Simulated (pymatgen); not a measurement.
# MgMnSi₂O₆ in two crystal structures

MgMnSi₂O₆ is shown here in two structures: monoclinic C2/c with a = 10.112 Å, b = 9.337 Å, c = 5.474 Å and β = 111.6°, and orthorhombic Pbca with a = 5.335 Å, b = 18.664 Å and c = 9.097 Å; both cells were computed by DFT. Both are simulations from the crystal structure: X-rays of 0.4959 Å, from 1° to 10°, kinematic theory, B factors of 0.8 to 1.1 Å². Lines under 1 % of the strongest are left out.

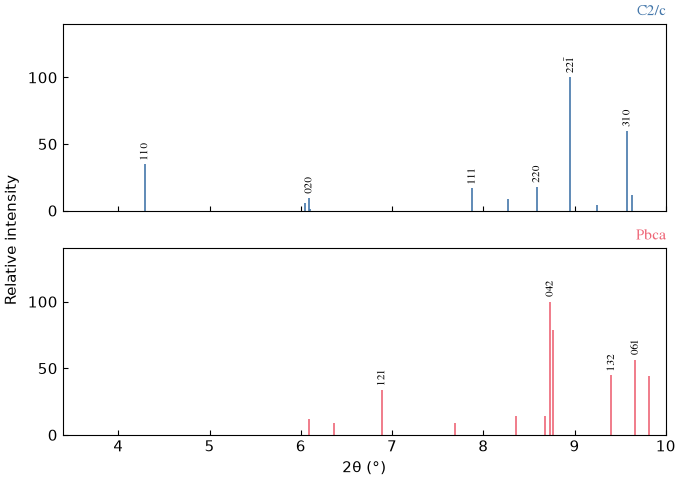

A line at 4.29° (35 %) points to C2/c: Pbca has none within 0.6° of it. A line at 6.89° (34 %) points to Pbca: C2/c has none within 0.6° of it. The C2/c form takes 12.0 Å³ an atom, the Pbca form 11.3 Å³. The simulation doesn't tell which of the two is stable.

Run times and hardware (pymatgen, X-ray powder pattern, MgMnSi2O6): 2 runs, 1.3 s each, on 1 thread of Arm Neoverse V2, shared host.
